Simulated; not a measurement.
# C2H8GeSe: single points with varied inputs

How do the results and run time of C2H8GeSe respond when the settings are drawn wide?

Method: the settings change from run to run; program: unnamed code, Gaussian basis.

## Step 1: The molecule

The geometry comes from an earlier relaxation with PBE0-D4 in a triple-zeta def2 set; it is a stationary point, not always the lowest conformer.

SMILES `[CH3][GeH2][Se]C`, 12 atoms, charge 0, spin multiplicity 1.

Atoms are counted from 1 here; the program's logs count them from 0.

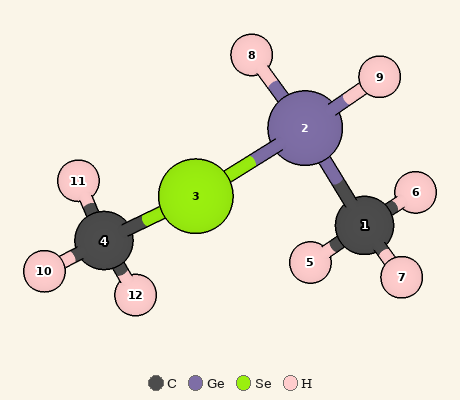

The structure; carbon dark grey, germanium purple, selenium green, hydrogen pink; atoms are numbered from 1 in the order of the file.

## Step 2: r2SCAN0/aug-pcseg-2

Contents of in.yaml:

```yaml
crystal:
  periodic: [false, false, false]
  atoms:
    - {symbol: C, position_ang: [-1.376636, 1.214166, 0.152272]}
    - {symbol: Ge, position_ang: [-0.281946, 0.060916, 1.284693]}
    - {symbol: Se, position_ang: [1.908994, -0.122500, 0.450894]}
    - {symbol: C, position_ang: [1.451584, -1.068935, -1.199424]}
    - {symbol: H, position_ang: [-1.443716, 0.802102, -0.855380]}
    - {symbol: H, position_ang: [-2.385003, 1.294407, 0.562844]}
    - {symbol: H, position_ang: [-0.931800, 2.207879, 0.097635]}
    - {symbol: H, position_ang: [-0.898929, -1.351848, 1.355928]}
    - {symbol: H, position_ang: [-0.136324, 0.642523, 2.701085]}
    - {symbol: H, position_ang: [2.393630, -1.292416, -1.697452]}
    - {symbol: H, position_ang: [0.934512, -1.999429, -0.971101]}
    - {symbol: H, position_ang: [0.842635, -0.441965, -1.847893]}
basis:
  gaussian: {orbitals: aug-pcseg-2}
hamiltonian: {xc: {name: r2SCAN0}}
output: {forces: true}
```

Launch:

```sh
$ dft run in.yaml --threads 2 --pin off --events-out ev --progress --plain --max-ram 20480MiB --backend cuda --devices 0, --max-vram 18GiB
```

Output (excerpt; [...] marks lines left out):

```text
Functional definition: r2SCAN0
  name "r2SCAN0"
  cite "Bursch, Neugebauer, Ehlert & Grimme, J. Chem. Phys. 156, 134105 (2022) doi:10.1063/5.0086040"
  cite "Furness, Kaplan, Ning, Perdew & Sun, J. Phys. Chem. Lett. 11, 8208 (2020) doi:10.1021/acs.jpclett.0c02405"
  cite "Furness, Kaplan, Ning, Perdew & Sun, J. Phys. Chem. Lett. 11, 9248 (2020) doi:10.1021/acs.jpclett.0c03077"
  parent r2scan
[...]
1836 factors; their error is unknown
[...]
mean field -124073.03567335 eV, -4559.5999612713 hartree, gradient 6.2e-6 eV, S^2 0.000000; 0 other end points of the search recorded, 0 dependent functions left out
[...]
reference -124073.03569234 eV, -4559.5999619692 hartree; 43, 43 occupied and 351, 351 virtual orbitals, 1836 factors
Total energy: -124073.03569234 eV, -4559.5999619692 hartree
Atom 0 at    -1.376636     1.214166     0.152272 Å, force    -0.029085     0.037079    -0.043670 eV/Å
Atom 1 at    -0.281946     0.060916     1.284693 Å, force    -0.048988    -0.012548     0.054856 eV/Å
Atom 2 at     1.908994    -0.122500     0.450894 Å, force    -0.101028    -0.021642    -0.010720 eV/Å
Atom 3 at     1.451584    -1.068935    -1.199424 Å, force    -0.026551    -0.085154    -0.148377 eV/Å
Atom 4 at    -1.443716     0.802102    -0.855380 Å, force     0.013687     0.074265     0.187089 eV/Å
Atom 5 at    -2.385003     1.294407     0.562844 Å, force     0.182062    -0.015704    -0.070498 eV/Å
Atom 6 at    -0.931800     2.207879     0.097635 Å, force    -0.084338    -0.180719     0.011595 eV/Å
Atom 7 at    -0.898929    -1.351848     1.355928 Å, force     0.074174     0.161172    -0.010610 eV/Å
Atom 8 at    -0.136324     0.642523     2.701085 Å, force    -0.019384    -0.067033    -0.163554 eV/Å
Atom 9 at     2.393630    -1.292416    -1.697452 Å, force    -0.176806     0.044247     0.096129 eV/Å
Atom 10 at     0.934512    -1.999429    -0.971101 Å, force     0.099135     0.181552    -0.035285 eV/Å
Atom 11 at     0.842635    -0.441965    -1.847893 Å, force     0.117121    -0.115514     0.133045 eV/Å
Dipole moment:    -0.319588    -0.026068    -0.240576 e Å
```

Wall time 4 s (1 × H100 (card shared with other runs) with 2 threads, shared host); peak host memory 1 GiB.

Largest force 0.212 eV/Å, dipole 1.93 D.

## Step 3: B3LYP5/def2-mTZVP

Options: unrestricted orbitals.

in.yaml, as its differences from that of step 2:

```diff
@@ -16,4 +16,5 @@
 basis:
-  gaussian: {orbitals: aug-pcseg-2}
-hamiltonian: {xc: {name: r2SCAN0}}
+  gaussian: {orbitals: def2-mTZVP}
+magnetization: {spin_polarized: true, initial_magnetization: 0}
+hamiltonian: {xc: {name: B3LYP5}}
 output: {forces: true}
```

Launch:

```sh
$ dft run in.yaml --threads 2 --pin off --events-out ev --progress --plain --max-ram 20480MiB --backend cpu
```

Output (excerpt; [...] marks lines left out):

```text
Functional definition: B3LYP5
  name "B3LYP5"
  cite "Stephens, Devlin, Chabalowski & Frisch, J. Phys. Chem. 98, 11623 (1994) doi:10.1021/j100096a001"
  cite "Becke, Phys. Rev. A 38, 3098 (1988) doi:10.1103/PhysRevA.38.3098"
  cite "Lee, Yang & Parr, Phys. Rev. B 37, 785 (1988) doi:10.1103/PhysRevB.37.785"
  cite "Vosko, Wilk & Nusair, Can. J. Phys. 58, 1200 (1980) doi:10.1139/p80-159"
[...]
1306 factors; integrals over basis functions are off by at most 1.1e-3 eV
[...]
mean field -124066.91135346 eV, -4559.3748966667 hartree, gradient 3.8e-5 eV, S^2 0.000000; 0 other end points of the search recorded, 0 dependent functions left out
[...]
reference -124066.91164827 eV, -4559.3749075008 hartree; 43, 43 occupied and 91, 91 virtual orbitals, 1306 factors
Total energy: -124066.91164827 eV, -4559.3749075008 hartree
[...]
Atom 2 at     1.908994    -0.122500     0.450894 Å, force     0.444457     0.174286     0.260553 eV/Å
Atom 3 at     1.451584    -1.068935    -1.199424 Å, force    -0.054064    -0.173467    -0.308892 eV/Å
Atom 4 at    -1.443716     0.802102    -0.855380 Å, force    -0.037319     0.053959     0.001510 eV/Å
Atom 5 at    -2.385003     1.294407     0.562844 Å, force    -0.007849     0.038503    -0.046845 eV/Å
Atom 6 at    -0.931800     2.207879     0.097635 Å, force    -0.053072     0.002614    -0.029501 eV/Å
Atom 7 at    -0.898929    -1.351848     1.355928 Å, force    -0.042519    -0.059251     0.024274 eV/Å
Atom 8 at    -0.136324     0.642523     2.701085 Å, force    -0.006041     0.018727     0.075603 eV/Å
Atom 9 at     2.393630    -1.292416    -1.697452 Å, force    -0.054000    -0.016906    -0.024590 eV/Å
Atom 10 at     0.934512    -1.999429    -0.971101 Å, force     0.019587     0.018756    -0.070350 eV/Å
Atom 11 at     0.842635    -0.441965    -1.847893 Å, force     0.029008    -0.071825    -0.022538 eV/Å
Dipole moment:    -0.304956    -0.022720    -0.234966 e Å
```

Run time: 7 s. Hardware: 2 threads, shared host; peak memory 0.53 GiB.

Largest force 0.544 eV/Å, dipole 1.85 D, ⟨S²⟩ 0.000.

## Step 4: B2PLYP/def2-SVP

in.yaml, as its differences from that of step 3:

```diff
@@ -16,5 +16,4 @@
 basis:
-  gaussian: {orbitals: def2-mTZVP}
-magnetization: {spin_polarized: true, initial_magnetization: 0}
-hamiltonian: {xc: {name: B3LYP5}}
+  gaussian: {orbitals: def2-SVP}
+hamiltonian: {xc: {name: B2PLYP}}
 output: {forces: true}
```

Launched as before.

Output (excerpt; [...] marks lines left out):

```text
Functional definition: B2PLYP
  name "B2PLYP"
  cite "Grimme, J. Chem. Phys. 124, 034108 (2006) doi:10.1063/1.2148954"
  cite "Becke, Phys. Rev. A 38, 3098 (1988) doi:10.1103/PhysRevA.38.3098"
  cite "Lee, Yang & Parr, Phys. Rev. B 37, 785 (1988) doi:10.1103/PhysRevB.37.785"
[...]
1331 factors; integrals over basis functions are off by at most 1.4e-3 eV
[...]
mean field -124025.85679837 eV, -4557.8661695950 hartree, gradient 7.2e-6 eV, S^2 0.000000; 0 other end points of the search recorded, 0 dependent functions left out
20 core orbitals not correlated: weight in the atoms' cores, before any rotation towards them, 1.000 or more for the frozen orbitals, at most 0.000 for the correlated occupied ones
reference -124025.85697131 eV, -4557.8661759505 hartree; 23, 23 occupied and 89, 89 virtual orbitals, 1331 factors
second order -25.13942868 eV of doubles, -0.00000000 eV of singles
[...]
Atom 2 at     1.908994    -0.122500     0.450894 Å, force     0.249533     0.111387     0.163215 eV/Å
Atom 3 at     1.451584    -1.068935    -1.199424 Å, force     0.027196     0.046725     0.084372 eV/Å
Atom 4 at    -1.443716     0.802102    -0.855380 Å, force    -0.019335    -0.097535    -0.250231 eV/Å
Atom 5 at    -2.385003     1.294407     0.562844 Å, force    -0.254516     0.029113     0.093966 eV/Å
Atom 6 at    -0.931800     2.207879     0.097635 Å, force     0.104563     0.252970    -0.017614 eV/Å
Atom 7 at    -0.898929    -1.351848     1.355928 Å, force    -0.003477     0.043748     0.010615 eV/Å
Atom 8 at    -0.136324     0.642523     2.701085 Å, force    -0.016392    -0.014434    -0.029730 eV/Å
Atom 9 at     2.393630    -1.292416    -1.697452 Å, force     0.223088    -0.069168    -0.147671 eV/Å
Atom 10 at     0.934512    -1.999429    -0.971101 Å, force    -0.138158    -0.247079     0.017122 eV/Å
Atom 11 at     0.842635    -0.441965    -1.847893 Å, force    -0.161388     0.130485    -0.193602 eV/Å
Dipole moment:    -0.296624    -0.015359    -0.226204 e Å
```

It took 13 s on 2 threads, shared host; peak memory 0.53 GiB.

Largest force 0.318 eV/Å, dipole 1.79 D.

## Step 5: BHLYP/def2-mTZVP

This run has density fitting with cc-pVTZ-jkfit, D3(BJ) dispersion, the search for lower states set to off.

in.yaml, as its differences from that of step 4:

```diff
@@ -16,4 +16,4 @@
 basis:
-  gaussian: {orbitals: def2-SVP}
-hamiltonian: {xc: {name: B2PLYP}}
-output: {forces: true}
+  gaussian: {orbitals: def2-mTZVP, fitting: {mean_field: cc-pVTZ-jkfit}}
+hamiltonian: {xc: {name: BHLYP}, dispersion: d3bj}
+scf: {lower_state_search: off}
```

The command is unchanged.

Output (excerpt; [...] marks lines left out):

```text
Functional definition: BHLYP
  name "BHLYP"
  cite "Becke, J. Chem. Phys. 98, 1372 (1993) doi:10.1063/1.464304"
  cite "Becke, Phys. Rev. A 38, 3098 (1988) doi:10.1103/PhysRevA.38.3098"
  cite "Lee, Yang & Parr, Phys. Rev. B 37, 785 (1988) doi:10.1103/PhysRevB.37.785"
[...]
812 factors; integrals over basis functions are off by at most 1.2e-1 eV
[...]
mean field -124071.12733196 eV, -4559.5298310190 hartree, gradient 4.4e-6 eV, S^2 0.000000; 0 other end points of the search recorded, 0 dependent functions left out
reference -124071.12753467 eV, -4559.5298384685 hartree; 43, 43 occupied and 91, 91 virtual orbitals, 812 factors
Total energy: -124071.54669277 eV, -4559.5452422445 hartree
Checks for a lower state left out: stability, starts, cluster_reference, orbital_swaps, neighbouring_geometries, increment
```

It took 1.7 s on 2 threads, shared host; peak memory 0.25 GiB.

## Step 6: HSE06/cc-pVTZ-DK

This run has charge +1, multiplicity 2, the search for lower states set to full.

in.yaml, as its differences from that of step 5:

```diff
@@ -16,4 +16,7 @@
 basis:
-  gaussian: {orbitals: def2-mTZVP, fitting: {mean_field: cc-pVTZ-jkfit}}
-hamiltonian: {xc: {name: BHLYP}, dispersion: d3bj}
-scf: {lower_state_search: off}
+  gaussian: {orbitals: cc-pVTZ-DK}
+total_charge: 1
+magnetization: {spin_polarized: true, initial_magnetization: 1}
+hamiltonian: {xc: {name: HSE06}}
+scf: {lower_state_search: full}
+output: {forces: true}
```

Launched as before.

Output:

```text
Functional definition: HSE06
  name "HSE06"
  cite "Heyd, Scuseria & Ernzerhof, J. Chem. Phys. 118, 8207 (2003) doi:10.1063/1.1564060"
  cite "Krukau, Vydrov, Izmaylov & Scuseria, J. Chem. Phys. 125, 224106 (2006) doi:10.1063/1.2404663"
  cite "Heyd & Scuseria, J. Chem. Phys. 120, 7274 (2004) doi:10.1063/1.1668634"
  cite "Ernzerhof & Perdew, J. Chem. Phys. 109, 3313 (1998) doi:10.1063/1.476928"
  cite "Perdew, Burke & Ernzerhof, Phys. Rev. Lett. 77, 3865 (1996) doi:10.1103/PhysRevLett.77.3865"
  parent pbe
  parameter a = 0.25
  parameter omega = 0.11/bohr
  # The whole range is PBE's own exchange, as in plane waves. The composition of these papers is wPBEh.
  exchange = pbe_x - a*pbe_x_sr(omega) + a*exact_x_sr(omega)
  correlation = pbe_c
1666 factors; their error is unknown
125 factors; integrals over basis functions are off by at most 3.7e-7 eV
mean field evaluation 1: about -125396.1007 eV, gradient 6.1e1 eV
mean field evaluation 2: about -125365.1251 eV, gradient 8.5e1 eV
mean field evaluation 4: about -125412.7046 eV, gradient 7.6e0 eV
mean field evaluation 8: about -125412.9660 eV, gradient 2.6e-1 eV
mean field evaluation 16: about -125413.5503 eV, gradient 3.0e-3 eV
mean field evaluation 32: about -125389.1089 eV, gradient 4.8e1 eV
mean field evaluation 64: about -125412.9693 eV, gradient 2.5e-1 eV
mean field evaluation 96: about -125413.5503 eV, gradient 2.0e-3 eV
mean field -125413.55026877 eV, -4608.8629640199 hartree, gradient 2.5e-5 eV, S^2 0.754755; 4 other end points of the search recorded, 0 dependent functions left out
the calculation of the forces begins
reference -125413.55031283 eV, -4608.8629656391 hartree; 43, 42 occupied and 215, 216 virtual orbitals, 1666 factors
Total energy: -125413.55031283 eV, -4608.8629656391 hartree
Relativity: scalar
Atom 0 at    -1.376636     1.214166     0.152272 Å, force     0.403600     0.136381    -0.479978 eV/Å
Atom 1 at    -0.281946     0.060916     1.284693 Å, force    -1.823441     0.241501     1.036308 eV/Å
Atom 2 at     1.908994    -0.122500     0.450894 Å, force     0.332861    -0.341931    -0.723861 eV/Å
Atom 3 at     1.451584    -1.068935    -1.199424 Å, force     0.548440    -0.103944    -0.072353 eV/Å
Atom 4 at    -1.443716     0.802102    -0.855380 Å, force    -0.033503    -0.003288     0.033169 eV/Å
Atom 5 at    -2.385003     1.294407     0.562844 Å, force     0.127236    -0.167555     0.213897 eV/Å
Atom 6 at    -0.931800     2.207879     0.097635 Å, force    -0.048655     0.001854     0.033661 eV/Å
Atom 7 at    -0.898929    -1.351848     1.355928 Å, force     0.437120     0.071096    -0.162953 eV/Å
Atom 8 at    -0.136324     0.642523     2.701085 Å, force     0.261351    -0.109556    -0.267644 eV/Å
Atom 9 at     2.393630    -1.292416    -1.697452 Å, force     0.022500     0.048354     0.043171 eV/Å
Atom 10 at     0.934512    -1.999429    -0.971101 Å, force    -0.112111     0.044921     0.202349 eV/Å
Atom 11 at     0.842635    -0.441965    -1.847893 Å, force    -0.115398     0.182168     0.144235 eV/Å
Dipole moment:     0.067913    -0.137775    -0.457232 e Å
```

Run time: 63 s. Hardware: 2 threads, shared host; peak memory 1.9 GiB.

Largest force 2.111 eV/Å, ⟨S²⟩ 0.755.

[end of part 1 of 2]

Hardware for the timed runs behind this: 2 threads (processor not recorded), plus one NVIDIA H100 GPU for 2 of the runs. Some GPUs were shared, and the program was a development build.
